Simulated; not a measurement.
# Formation energy and levels of the hydrogen on a lattice site H_O in SiO2 (P3_221), part 2 of 2

Aim: at which Fermi levels does H_O in SiO2 (P3_221) change its charge? The model is a cell of 72 host atoms with 1 O taken out and 1 H put in.

Place-levels on PBEsol runs: charge-transition levels and formation energies with image-charge correction and potential alignment at the atomic sites.

So far. Step 3 (Levels against the band edges, PBEsol): The host's formation energy from the elements is -2.852 eV per atom; it sets how far the chemical potentials can move.

## Step 3: Levels against the band edges, PBEsol (continued)

Limit set by the element alone; other compounds of these elements are not counted. Chemical potentials from the elements' reference states: Si 0.00 eV, O -4.28 eV, H 0.00 eV. Formation energy by charge state (Si-rich; gap 5.72 eV):

```csv
charge,at valence top (eV),at conduction bottom (eV),correction included (eV)
+2,-1.24,10.20,0.27
+1,-1.24,4.48,0.33
0,2.46,2.46,0.00
−1,6.24,0.52,0.45
```

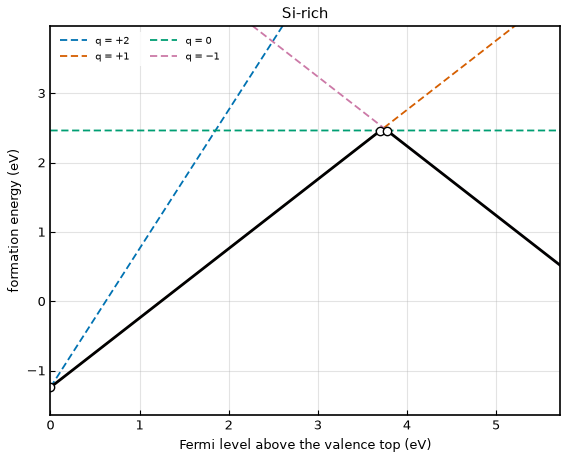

Formation energy against Fermi level; the thick line follows the lowest charge state and circles mark the transition levels.

Charge transition levels, in eV, zero at the valence-band top of the host:

```csv
,conduction bottom,valence top
H_O,5.72,0.00
```

```csv
,level,energy (eV)
H_O,(+2/+1),0.00
H_O,(+1/0),3.70
H_O,(0/−1),3.78
```

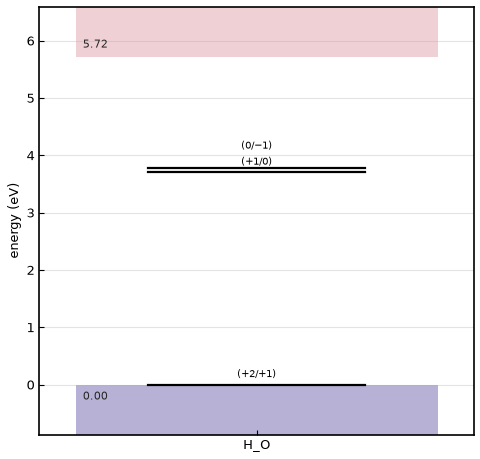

Charge transition levels. Shaded: valence and conduction bands.

## Step 4: Levels against the band edges, r2SCAN

r2SCAN on the same structure is run to see how far the result rests on the functional, though not on the errors that semilocal functionals share; the sampling changes too, to one point at (¼, ¼, ¼), so differences hold both changes.

Input file qm1.r2scan/input.yaml:

```yaml
crystal:
  checkpoint: "../qm1.relax.run"
  host: checkpoint
total_charge: -1
basis:
  ecutwfc: 500
  xc_grid: 2
hamiltonian:
  xc: r2scan
kpoints:
  mp_grid: { grid: [1, 1, 1], shift: [0.25, 0.25, 0.25] }
scf:
  occupations: { method: fermi_dirac, width: 0.01 }
  max_iter: 80
output:
  forces: true
  eigenvalues: true
  charged_corrections:
    epsilon: [2.49, 2.49, 2.52]
    static_epsilon: [4.62, 4.62, 4.85]
    defect_position: [0.293451, 0.427731, 0.440576]
checkpoint:
  write: "../qm1.r2scan.run"
  compress: false
  write_wavefunctions: false
  write_every: 100000
```

The job ended after 36 s (8 threads of Arm Neoverse V2, shared host; peak memory 2.1 GiB; 2.3 min of CPU time).

Input file levels.r2scan.yaml:

```yaml
host:
  run: host.r2scan.run
  levels_from: { run: edges.r2scan.run }
states: [qm1.r2scan.run, q0_M1.r2scan.run, qp1.r2scan.run, qp2_M1.r2scan.run]
geometry_from:
  qm1.r2scan.run: qm1.relax.run
  q0_M1.r2scan.run: q0_M1.relax.run
  qp1.r2scan.run: qp1.relax.run
  qp2_M1.r2scan.run: qp2_M1.relax_smeared.run
  host.r2scan.run: host.relax.run
chemical_potentials:
  O:
    energy: -565.983079
    dataset: "<sha256 of the dataset>"
  H:
    energy: -15.945667
    dataset: "<sha256 of the dataset>"
```

Run with:

```bash
$ dft place-levels levels.r2scan.yaml -- --threads 8 --pin off --max-ram 22609MiB
```

Numbers of over 12 decimals in the logs are rounded to 6 here.

What it wrote:

```text
Error: geometry_from (host.relax.run): name the neutral relaxation on whose last places the host stands, to 0.0002 Å
```

Run time: 0.07 s. Hardware: 8 threads.

The input was rejected at the start.

The program's message: “Error: geometry_from (host.relax.run): name the neutral relaxation on whose last places the host stands, to 0.0002 Å”

## Step 5: Another choice

The levels are placed again with one choice changed, to see how much they rest on it.

levels.try0.yaml is levels.point.yaml with these lines changed:

```diff
-epsilon: [2.49, 2.49, 2.52]
-static_epsilon: [4.62, 4.62, 4.85]
+epsilon: 3.32
+static_epsilon: 6.24
```

Run with:

```bash
$ dft place-levels levels.try0.yaml -- --threads 8 --pin off --max-ram 22609MiB
```

What it wrote:

```text
[...]
(+1/0) 3.778 eV above the valence edge, 1.944 eV under the conduction edge; not on the lower envelope
(0/-1) 3.702 eV above the valence edge, 2.019 eV under the conduction edge; not on the lower envelope
[...]
formation energy of charge +2: +2.963 eV with the Fermi level at the valence edge
formation energy of charge +1: +2.963 eV with the Fermi level at the valence edge
formation energy of charge 0: +6.740 eV with the Fermi level at the valence edge
formation energy of charge -1: +10.443 eV with the Fermi level at the valence edge
vertical -1 to 0: no energy, since no alignment is typed
vertical +1 to 0: no energy, since no alignment is typed
vertical +2 to 0: no energy, since no alignment is typed
[...]
[... the lines on each state left out ...]
```

Wall time 0.82 s (8 threads of Arm Neoverse V2, shared host).

The change: single dielectric constants in place of the tensors, a third over their means.

Levels in eV above the valence top; the changed ones are not the defect's:

```csv
,gap (eV),(+2/+1),(+1/0),(0/−1)
changed,5.72,0.00,3.78,3.70
as set up,5.72,0.00,3.70,3.78
```

The largest shift is 0.07 eV, band-filling terms included.

## Step 6: What came out

```yaml
gap_of_the_host: 5.72 eV (PBEsol)
level_plus_2_plus_1: 0.00 eV above the valence top (-0.79 eV above the valence top without the band-filling term)
level_plus_1_over_0: 3.70 eV above the valence top
level_0_minus_1: 3.78 eV above the valence top
lowest_of_the_charges_placed_just_above_the_valence_top_0p02_ev: +1
lowest_of_the_charges_placed_just_below_the_conduction_bottom_0p02_ev: −1
lowest_formation_energy_at_mid_gap_of_the_charges_run_o_rich: 5.90 eV
lowest_formation_energy_at_mid_gap_of_the_charges_run_si_rich: 1.62 eV
```

Of the charges placed (−1, 0, +1 and +2), the lowest changes at 3.70 eV (+1/0) and 3.78 eV (0/−1) above the valence top, in a gap of 5.72 eV. Charges below −1 were not placed, so these runs say nothing of levels that involve them. States placed: +2 at 1 μB; +1 at 0 μB; 0 at 1 μB; −1 at 0 μB. Other spin states or structures, where not listed, weren't placed. The program finds carriers beyond a band edge of the host and adds a band-filling term at charge +2 (-0.79 eV); steps to such a charge show no bound level, and a defect level inside a band would be read the same way. At charge −1 the atom put in ends up to 1.6 Å from its starting place, so the name tells the start alone and the levels can join different sites. H is taken at its element; compounds, which aren't counted here, bound the chemical potentials and would shift these formation energies. The program doubts the alignment of potentials for at least one state, a sign that the cell is small. Limits: PBEsol makes the gap too small and tends to spread out bound carriers; where a gas molecule sets a chemical potential or the host's formation energy, its binding is uncorrected.

[Logs are printed without paths, hosts, clocks, repeated set-up lines and the standing remarks that a program may print on its own settings, such as how far it seeks lower states.]

[Hosts, paths, dates, database ids (printed as entryN), source tags and the programs' standing remarks are cut or masked in the printed files.]

[Where a table of states has a column of steps, it counts the stored structures, which are thinned; the runs took as many ionic steps or more.]

[A defect's name tells the site on which it was built; relaxed atoms can leave that site.]

[For some hosts the program warned that the k-mesh of the response run may be too coarse for force constants and the static dielectric constant; such warnings are not shown here.]
